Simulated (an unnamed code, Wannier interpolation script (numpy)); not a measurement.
**Strain and the Hall conductivities of GaBi**

How sensitive is the Hall response of GaBi to the lattice?

Main program and level: unnamed code; PBE, plane waves, spinors with spin–orbit coupling; Wannier interpolation.

## 1. The structure

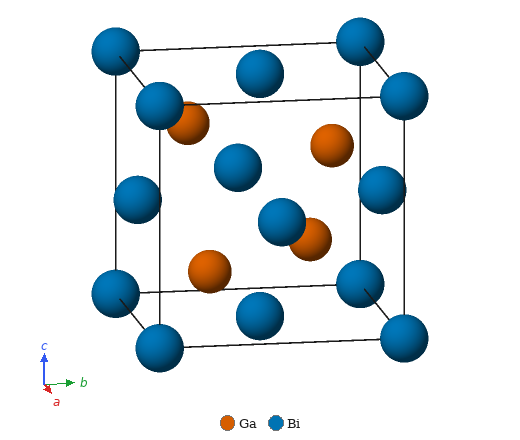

Start, viewed slightly off an axis; gallium orange, bismuth blue. This picture shows the conventional cell, with its axes. Some periodic images of atoms are drawn too.

The cell is taken from the Materials Project. The cell comes from a database of computed structures and need not be a phase that has been made.

## 2. The state with spin–orbit coupling, the unnamed code

A spin Hall current needs spin–orbit coupling here, so the states are spinors from the start. The run fixes the density and the energy scale for the windows of the Wannier step. A path through the zone is solved too, as a test for the model.

Contents of input.yaml:

```yaml
crystal:
  lattice:
    - [0.0, 3.18266425, 3.18266425]
    - [3.18266425, 0.0, 3.18266425]
    - [3.18266425, 3.18266425, 0.0]
  atoms:
    - { symbol: Ga, position: [0.25, 0.25, 0.25] }
    - { symbol: Bi, position: [0.0, 0.0, 0.0] }
kpoints:
  mp_grid: { grid: [6, 6, 6] }
  band_path:
    path:
      - [0.0, 0.0, 0.0]
      - [-0.5, -0.5, 0.0]
      - [-0.375, -0.375, 0.25]
      - [-0.375, 0.0, 0.375]
      - [0.0, 0.0, 0.0]
      - [0.0, 0.0, 0.5]
    npoints: 15
scf:
  occupations: { method: fermi_dirac, width: 0.05 }
  n_extra_bands: 10
  max_iter: 120
hamiltonian:
  xc: pbe
magnetization:
  noncollinear: true
  spin_orbit: true
output:
  write_bands: true
  eigenvalues: true
checkpoint:
  write: ck
```

On the command line:

```bash
dft run input.yaml --threads 2 --pin off --max-ram 5120MiB --backend cpu --events-out ev --progress --plain --runs-dir out
```

Numbers of over 12 decimals in the logs are rounded to 6 here.

The log of the run:

```text
scf.n_extra_bands = 10 over 28 filled bands (N_el = 28.0): the run solves 38 bands
Engine: dft, aarch64-unknown-linux-gnu
Pseudopotentials: kind: paw_fr
Pseudopotential: Ga, paw_fr, valence charge 13, recommended cutoff 420 eV (normal), Ga.paw#standard-fr
Pseudopotential: Bi, paw_fr, valence charge 15, recommended cutoff 420 eV (normal), Bi.paw#standard-fr
Functional definition: PBE
[...]
k-point 0: bands = [... 24 lower, 6.0716, 6.0716, 8.2097, 8.2097, 8.2097, 8.2097, 10.0798, 10.0798, ... 6 higher]
  k-point 1: bands = [... 24 lower, 6.2714, 6.2714, 7.7629, 7.7699, 8.0169, 8.0169, 10.5308, 10.5308, ... 6 higher]
  k-point 2: bands = [... 24 lower, 5.9108, 5.9108, 7.1982, 7.2050, 7.5085, 7.5085, 11.0477, 11.0477, ... 6 higher]
  k-point 15: bands = [... 24 lower, 3.8335, 4.6685, 4.9978, 5.0529, 9.4518, 10.0548, 10.1042, 10.2805, ... 6 higher]
[key lines of the parts left out:]
SCF converged after 7 iterations
Magnetization: |M| = 0.0000 μB,  M = (+0.0000, +0.0000, +0.0000) μB
Free energy (F): -16221.459086 eV
Fermi energy:    7.533587 eV
```

It took 27 s on 2 threads of Arm Neoverse N1, shared host; peak memory 0.5 GiB.

This step gave:

* Fermi energy: 7.534 eV

The run, held to time reversal, converged; its Fermi energy lies at 7.53 eV on this program's zero.

## 3. Wannier functions

The dense sums are done on a tight-binding model made from this coarse mesh. The frozen window covers the Fermi energy, where the model has to be best; the outer window reaches high to give the trial orbitals states to project on.

Trial orbitals: Ga 4s, Ga 4p, Bi 6s and Bi 6p (16 spinor functions). The windows are counted from the Fermi energy of the run before: outer to 13.5 eV above it, frozen to 2.5 eV.

input.yaml, the sections that differ from step 2:

```yaml
kpoints:
  mp_grid: { grid: [6, 6, 6] }
checkpoint:
  read: ck
output:
  wannier:
    kmesh: [4, 4, 4]
    projections:
      - { species: Ga, l: s, shell: 4 }
      - { species: Ga, l: p, shell: 4 }
      - { species: Bi, l: s, shell: 6 }
      - { species: Bi, l: p, shell: 6 }
    seedname: w
    disentanglement: { window: [-4.69, 21.0], frozen_window: [-4.69, 10.08] }
# crystal, scf, hamiltonian, magnetization: as in step 2
```

The log of the run:

```text
[...]
Crystal: 2 atoms, lattice volume = 64.477 Å³
Basis set: ecut = 420 eV, 1243 PW (Γ)
Bands: 38, of which v1, the nominal top of the filled ones, is band 28 counted from 1 (27 counted from 0)
Symmetry: 24 space group operations + 24 with time reversal
[...]
k-points: 16 of 216 (time reversal used)
Projection manifold: j_resolved (fully-relativistic pseudo-atomic orbitals)
[...]
k-point 0: bands = [... 24 lower, 6.0717, 6.0717, 8.2097, 8.2097, 8.2097, 8.2097, 10.0798, 10.0798, ... 6 higher]
  k-point 1: bands = [... 24 lower, 6.2714, 6.2714, 7.7629, 7.7699, 8.0169, 8.0169, 10.5308, 10.5308, ... 6 higher]
  k-point 2: bands = [... 24 lower, 5.9108, 5.9108, 7.1982, 7.2050, 7.5085, 7.5085, 11.0477, 11.0477, ... 6 higher]
  k-point 15: bands = [... 24 lower, 3.8335, 4.6685, 4.9978, 5.0529, 9.4519, 10.0548, 10.1043, 10.2805, ... 6 higher]
[key lines of the parts left out:]
SCF converged after 3 iterations
Magnetization: |M| = 0.0000 μB,  M = (+0.0000, +0.0000, +0.0000) μB
Free energy (F): -16221.459086 eV
Fermi energy:    7.533628 eV
```

It took 36 s on 2 threads; peak memory 0.6 GiB.

The run warns that some states missed the solver's threshold; the test on the path below shows whether that reached the model.

The run wrote the overlaps, projections and energies for the next step.

## 4. Interpolation on dense meshes

Now the model is summed over the zone. Several meshes show the convergence; the finer ones use the symmetry of the state to skip equivalent points.

A script picks the subspace from the projections, lowers the spread by a short descent, and takes spin and orbital operators from the orthonormalised projections. Pairs of states closer than 0.02 eV are damped in the spin and orbital sums (the key broadening serves the optics alone). Meshes are rounded to multiples of the Wannier mesh, and the results are averaged over the point group, which imposes its zeros and equalities. The tops of the windows are set anew from the energies on the Wannier mesh. 

Contents of berry.in:

```
seed = w
model = projections
fermi_energy = 7.53359
temperature = 300
threads = 2
electrons = 8
meshes = 28 28 28  56 56 56  84 84 84
reduce_mesh = true
outer_window = -4.69 18.86
frozen_window = -4.69 10.33
subspace_iterations = 15
spread_steps = 150
start = atomic
broadening = 0.2
plane = -0.5 -0.5 -0.0  1 0 0  0 1 0
plane_points = 61
node_window = 0.2
node_mesh = 14
bands_file = bands.tsv
path = 0 0 0  -0.5 -0.5 0  -0.375 -0.375 0.25  -0.375 -0 0.375  0 0 0  0 0 0.5
check_window = 1.5
```

On the command line:

```bash
python berry.py berry.in
```

The log of the run:

```text
Wannier interpolation of Berry-phase quantities

 bands 50, functions 16, k-points 64 (4 4 4), neighbours 8
 states in the outer window: 24 to 28; frozen: 9 to 12
 subspace: Omega_I = 27.1966 A^2 after 15 iterations; least singular value of the projections 3.92e-01; spread descent 15 steps; share on the trial orbitals 0.9849
 total spread 39.6632 A^2
   n      centre (A)                     spread (A^2)
   1    1.5913    1.5913    1.5913     1.7029
   2    1.5913    1.5913    1.5913     1.7029
   3    1.5913    1.5913    1.5913     2.8217
   4    1.5913    1.5913    1.5913     2.8217
   5    1.5913    1.5913    1.5913     2.8216
   6    1.5913    1.5913    1.5913     2.8216
[...]
sums are averaged over 48 operations of the point group (24 with time reversal)
 Fermi level of the model for 8 electrons at 300 K: 7.7380 eV (+204 meV from the typed one)

 bands on the path within 1.5 eV of the Fermi level: miss against the run's own, r.m.s. 50.4 meV, largest 180 meV (484 levels)
 model ready after 4 s

 anomalous Hall conductivity at the Fermi level (S/cm)
   mesh            T = 0: yz          zx          xy    |  T: yz          zx          xy       seconds   points summed
   28   28   28          0.0         0.0         0.0  |         0.0         0.0         0.0       9.9     21952
   56   56   56          0.0         0.0         0.0  |         0.0         0.0         0.0       3.1      6656
   84   84   84          0.0         0.0         0.0  |         0.0         0.0         0.0       8.2     18304
 mesh 28 28 28: spin Hall z:xy x:yz y:zx      66.6      66.6      66.6; orbital   -1022.0   -1022.0   -1022.0; Nernst   0.000   0.000   0.000
 mesh 56 56 56: spin Hall z:xy x:yz y:zx      76.6      76.6      76.6; orbital   -1014.9   -1014.9   -1014.9; Nernst   0.000   0.000   0.000
 mesh 84 84 84: spin Hall z:xy x:yz y:zx      68.6      68.6      68.6; orbital   -1020.8   -1020.8   -1020.8; Nernst   0.000   0.000   0.000
 largest part removed by the averaging on the shifted mesh 28 28 28 (noise of model and mesh): ahc 1, shc 26, ohc 28

 at the Fermi level, T = 300 K: states below 8.000, density of states 0.204 /eV a cell
[...]
plasma energies xx yy zz (eV):    2.445    2.445    2.445
[...]
spin Hall conductivity ((hbar/e) S/cm); rows current, columns field
   x         0.0        0.0        0.0
             0.0        0.0       68.6
             0.0      -68.6        0.0
   y         0.0        0.0      -68.6
             0.0        0.0        0.0
            68.6        0.0        0.0
   z         0.0       68.6        0.0
           -68.6        0.0        0.0
             0.0        0.0        0.0
 orbital (atom-centred) Hall conductivity ((hbar/e) S/cm); rows current, columns field
   x         0.0        0.0        0.0
             0.0        0.0    -1020.8
             0.0     1020.8        0.0
   y         0.0        0.0     1020.8
             0.0        0.0        0.0
         -1020.8        0.0        0.0
   z         0.0    -1020.8        0.0
          1020.8        0.0        0.0
             0.0        0.0        0.0
[...]
curvature map on 61 x 61 points: largest |Omega| x y z (A^2)       11.3       11.3        0.0

 touching points of neighbouring bands within 0.2 eV: 11 found (1 s; the search isn't exhaustive)
    k (fractional)              lower band  E-EF (eV)  Chern number
  -0.2755  -0.2755  -0.2755        9      -0.082 line or unresolved
   0.2244   0.2244   0.2244        9       0.108 line or unresolved
   0.2958   0.2958   0.2958        9      -0.148 line or unresolved
  -0.2041  -0.2041  -0.2041        9       0.188 line or unresolved
   0.0043  -0.1793   0.0043        7      -0.022 line or unresolved
  -0.1793   0.0043   0.0043        7      -0.022 line or unresolved
   0.0097   0.0097  -0.1247        7       0.168 line or unresolved
  -0.1980  -0.1980  -0.1975        7      -0.081 line or unresolved
   0.0847   0.0847   0.0000        7       0.072 line or unresolved
   0.1819   0.1859   0.1859        7      -0.031 line or unresolved
  -0.1750  -0.1799  -0.1799        7      -0.007 line or unresolved

 done after 28 s
```

Run time: 29 s. Hardware: 2 threads; peak memory 0.15 GiB.

The model misses the run's bands near the Fermi energy by more than 50 meV r.m.s. or 400 meV, so its sums are not taken as properties.

This step gave:

| Item | Value |
| --- | --- |
| least singular value of the projections | 0.3917 |
| miss along the path near the Fermi energy, r.m.s. | 0.05036 eV |
| miss along the path near the Fermi energy, largest | 0.1797 eV |

## 5. The state with spin–orbit coupling, the unnamed code

The cell is changed (volume strain -0.030, counted from the unstrained cell), and the chain is run anew.

The cell differs from the one that the last finished run ended in (a 4.501 → 4.455 Å, b 4.501 → 4.455 Å, c 4.501 → 4.455 Å).

input.yaml, the sections that differ from step 3:

```yaml
crystal:
  lattice:
    - [0.0, 3.15051393, 3.15051393]
    - [3.15051393, 0.0, 3.15051393]
    - [3.15051393, 3.15051393, 0.0]
  atoms:
    - { symbol: Ga, position: [0.25, 0.25, 0.25] }
    - { symbol: Bi, position: [0.0, 0.0, 0.0] }
kpoints:
  mp_grid: { grid: [6, 6, 6] }
  band_path:
    path:
      - [0.0, 0.0, 0.0]
      - [-0.5, -0.5, 0.0]
      - [-0.375, -0.375, 0.25]
      - [-0.375, 0.0, 0.375]
      - [0.0, 0.0, 0.0]
      - [0.0, 0.0, 0.5]
    npoints: 15
output:
  write_bands: true
  eigenvalues: true
checkpoint:
  write: ck
# scf, hamiltonian, magnetization: as in step 3
```

On the command line:

```bash
dft run input.yaml --threads 2 --pin off --max-ram 5120MiB --backend cpu --events-out ev --progress --plain --runs-dir out
```

The log of the run:

```text
[...]
Crystal: 2 atoms, lattice volume = 62.542 Å³
Basis set: ecut = 420 eV, 1243 PW (Γ)
Bands: 38, of which v1, the nominal top of the filled ones, is band 28 counted from 1 (27 counted from 0)
Symmetry: 24 space group operations + 24 with time reversal
[...]
k-points: 16 of 216 (time reversal used)
Projection manifold: j_resolved (fully-relativistic pseudo-atomic orbitals)
[...]
k-point 0: bands = [... 24 lower, 6.4467, 6.4467, 8.6101, 8.6101, 8.6101, 8.6101, 10.4755, 10.4755, ... 6 higher]
  k-point 1: bands = [... 24 lower, 6.6697, 6.6697, 8.1413, 8.1489, 8.4411, 8.4411, 10.9448, 10.9448, ... 6 higher]
  k-point 2: bands = [... 24 lower, 6.2716, 6.2716, 7.5550, 7.5623, 7.9311, 7.9311, 11.4665, 11.4665, ... 6 higher]
  k-point 15: bands = [... 24 lower, 4.0990, 4.9417, 5.2664, 5.3230, 9.8912, 10.4508, 10.5109, 10.7026, ... 6 higher]
[key lines of the parts left out:]
SCF converged after 7 iterations
Magnetization: |M| = 0.0000 μB,  M = (+0.0000, +0.0000, +0.0000) μB
Free energy (F): -16221.422233 eV
Fermi energy:    7.953359 eV
```

Run time: 27 s. Hardware: 2 threads; peak memory 0.5 GiB; 53 s of CPU time.

Read from the output:

- Fermi energy: 7.953 eV

The run, held to time reversal, converged; its Fermi energy lies at 7.95 eV on this program's zero.

## 6. Overlaps and projections

The Wannier step is made anew for this run.

Trial orbitals: Ga 4s, Ga 4p, Bi 6s and Bi 6p (16 spinor functions). The windows are counted from the Fermi energy of the run before: outer to 13.6 eV above it, frozen to 2.5 eV.

input.yaml, the sections that differ from step 5:

```yaml
kpoints:
  mp_grid: { grid: [6, 6, 6] }
checkpoint:
  read: ck
output:
  wannier:
    kmesh: [4, 4, 4]
    projections:
      - { species: Ga, l: s, shell: 4 }
      - { species: Ga, l: p, shell: 4 }
      - { species: Bi, l: s, shell: 6 }
      - { species: Bi, l: p, shell: 6 }
    seedname: w
    disentanglement: { window: [-4.49, 21.59], frozen_window: [-4.49, 10.48] }
# crystal, scf, hamiltonian, magnetization: as in step 5
```

The log of the run:

```text
[...]
Crystal: 2 atoms, lattice volume = 62.542 Å³
Basis set: ecut = 420 eV, 1243 PW (Γ)
Bands: 38, of which v1, the nominal top of the filled ones, is band 28 counted from 1 (27 counted from 0)
Symmetry: 24 space group operations + 24 with time reversal
[...]
k-points: 16 of 216 (time reversal used)
Projection manifold: j_resolved (fully-relativistic pseudo-atomic orbitals)
[...]
k-point 0: bands = [... 24 lower, 6.4468, 6.4468, 8.6102, 8.6102, 8.6102, 8.6102, 10.4755, 10.4755, ... 6 higher]
  k-point 1: bands = [... 24 lower, 6.6698, 6.6698, 8.1413, 8.1489, 8.4411, 8.4411, 10.9447, 10.9447, ... 6 higher]
  k-point 2: bands = [... 24 lower, 6.2716, 6.2716, 7.5550, 7.5623, 7.9311, 7.9311, 11.4665, 11.4665, ... 6 higher]
  k-point 15: bands = [... 24 lower, 4.0991, 4.9417, 5.2664, 5.3230, 9.8912, 10.4509, 10.5110, 10.7026, ... 6 higher]
[key lines of the parts left out:]
SCF converged after 3 iterations
Magnetization: |M| = 0.0000 μB,  M = (+0.0000, +0.0000, +0.0000) μB
Free energy (F): -16221.422233 eV
Fermi energy:    7.953389 eV
```

The job ended after 35 s (2 threads; peak memory 0.59 GiB; 68 s of CPU time).

The run warns that some states missed the solver's threshold; the test on the path below shows whether that reached the model.

The run wrote the overlaps, projections and energies for the next step.

## 7. Sums over the zone

The script again builds its own model from the overlaps and sums it.

Contents of berry.in:

```
seed = w
model = projections
fermi_energy = 7.95336
temperature = 300
threads = 2
electrons = 8
meshes = 28 28 28  56 56 56  88 88 88
reduce_mesh = true
outer_window = -4.49 19.34
frozen_window = -4.49 10.73
subspace_iterations = 15
spread_steps = 150
start = atomic
broadening = 0.1
plane = -0.0 -0.5 -0.5  0 1 0  0 0 1
plane_points = 61
node_window = 0.2
node_mesh = 14
bands_file = bands.tsv
path = 0 0 0  -0.5 -0.5 0  -0.375 -0.375 0.25  -0.375 0 0.375  0 0 0  0 0 0.5
check_window = 1.5
```

On the command line:

```bash
python berry.py berry.in
```

The log of the run:

```text
Wannier interpolation of Berry-phase quantities

 bands 50, functions 16, k-points 64 (4 4 4), neighbours 8
 states in the outer window: 24 to 28; frozen: 9 to 12
 subspace: Omega_I = 27.1241 A^2 after 15 iterations; least singular value of the projections 3.77e-01; spread descent 15 steps; share on the trial orbitals 0.9837
 total spread 39.6183 A^2
   n      centre (A)                     spread (A^2)
   1    1.5753    1.5753    1.5753     1.7095
   2    1.5753    1.5753    1.5753     1.7095
   3    1.5753    1.5753    1.5753     2.8127
   4    1.5753    1.5753    1.5753     2.8127
   5    1.5753    1.5753    1.5753     2.8127
   6    1.5753    1.5753    1.5753     2.8127
[...]
sums are averaged over 48 operations of the point group (24 with time reversal)
 Fermi level of the model for 8 electrons at 300 K: 8.1410 eV (+188 meV from the typed one)

 bands on the path within 1.5 eV of the Fermi level: miss against the run's own, r.m.s. 54.1 meV, largest 186 meV (481 levels)
 model ready after 4 s

 anomalous Hall conductivity at the Fermi level (S/cm)
   mesh            T = 0: yz          zx          xy    |  T: yz          zx          xy       seconds   points summed
   28   28   28          0.0         0.0         0.0  |         0.0         0.0         0.0       9.8     21952
   56   56   56          0.0         0.0         0.0  |         0.0         0.0         0.0       3.1      6656
   88   88   88          0.0         0.0         0.0  |         0.0         0.0         0.0       9.3     20992
 mesh 28 28 28: spin Hall z:xy x:yz y:zx      47.5      47.5      47.5; orbital   -1025.7   -1025.7   -1025.7; Nernst   0.000   0.000   0.000
 mesh 56 56 56: spin Hall z:xy x:yz y:zx      53.8      53.8      53.8; orbital   -1023.3   -1023.3   -1023.3; Nernst   0.000   0.000   0.000
 mesh 88 88 88: spin Hall z:xy x:yz y:zx      48.9      48.9      48.9; orbital   -1023.7   -1023.7   -1023.7; Nernst   0.000   0.000   0.000
 largest part removed by the averaging on the shifted mesh 28 28 28 (noise of model and mesh): ahc 3, shc 25, ohc 33

 at the Fermi level, T = 300 K: states below 8.000, density of states 0.188 /eV a cell
[...]
plasma energies xx yy zz (eV):    2.421    2.421    2.421
[...]
spin Hall conductivity ((hbar/e) S/cm); rows current, columns field
   x         0.0        0.0        0.0
             0.0        0.0       48.9
             0.0      -48.9        0.0
   y         0.0        0.0      -48.9
             0.0        0.0        0.0
            48.9        0.0        0.0
   z         0.0       48.9        0.0
           -48.9        0.0        0.0
             0.0        0.0        0.0
 orbital (atom-centred) Hall conductivity ((hbar/e) S/cm); rows current, columns field
   x         0.0        0.0        0.0
             0.0        0.0    -1023.7
             0.0     1023.7        0.0
   y         0.0        0.0     1023.7
             0.0        0.0        0.0
         -1023.7        0.0        0.0
   z         0.0    -1023.7        0.0
          1023.7        0.0        0.0
             0.0        0.0        0.0
[...]
curvature map on 61 x 61 points: largest |Omega| x y z (A^2)       11.6       10.8       10.8

 touching points of neighbouring bands within 0.2 eV: 10 found (1 s; the search isn't exhaustive)
    k (fractional)              lower band  E-EF (eV)  Chern number
  -0.2756  -0.2756  -0.2756        9      -0.062 line or unresolved
   0.2244   0.2244   0.2244        9       0.129 line or unresolved
   0.2957   0.2957   0.2957        9      -0.127 line or unresolved
  -0.1752   0.0042   0.0042        7      -0.031 line or unresolved
   0.0042  -0.1752   0.0042        7      -0.031 line or unresolved
   0.0097   0.0097  -0.1156        7       0.185 line or unresolved
  -0.1927  -0.1928  -0.1925        7      -0.089 line or unresolved
   0.0847   0.0847   0.0000        7       0.047 line or unresolved
   0.1336   0.1654   0.1654        7      -0.067 line or unresolved
  -0.1767  -0.1721  -0.1767        7      -0.020 line or unresolved

 done after 29 s
```

The job ended after 29 s (2 threads; peak memory 0.15 GiB; 53 s of CPU time).

The model misses the run's bands near the Fermi energy by more than 50 meV r.m.s. or 400 meV, so its sums are not taken as properties.

This step gave:

```yaml
least_singular_value_of_the_projections: 0.3772
miss_along_the_path_near_the_fermi_energy_r_m_s: 0.05410 eV
miss_along_the_path_near_the_fermi_energy_largest: 0.1861 eV
```

[end of part 1 of 2]

[Logs and program files are shortened in this print: banners, set-up blocks, solver, clock and traceback lines can be left out without a mark of their own.]

[Logs are printed without paths, hosts, clocks, repeated set-up lines and the standing remarks that a program may print on its own settings, such as how far it seeks lower states.]

[Hosts, paths, dates, database ids (printed as entryN), source tags and the programs' standing remarks are cut or masked in the printed files.]

[Where a cell is said to come from a database of computed structures, the database is the Materials Project.]

[Lattice constants of own cells that a recipe calls measured were typed without a cited source.]
